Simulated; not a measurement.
# Which axis? Three views of SrSnP

SrSnP, tetragonal, space group P4/nmm (No. 129), with a = 4.379 Å and c = 8.980 Å. This is the relaxed structure, by r²SCAN.

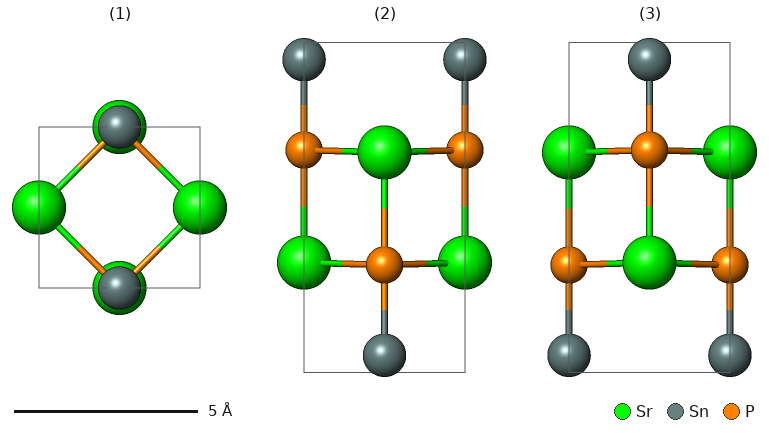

**Which panel looks down c?** Panel (1). Down c the outline of a tetragonal cell is a square, 4.38 Å on a side. The other two show rectangles of 4.38 by 8.98 Å.

Atoms that lie behind one another merge in such a view: the 12 balls drawn show at 9 places down a, 9 places down b and 4 places down c.

Cost of the run (cell relaxation, r2SCAN, SrSnP, 6 atoms, k-mesh 10×10×6, cutoff 500 eV): 57 s of wall time on 4 threads of Intel Xeon Platinum 8488C (Sapphire Rapids), shared host.
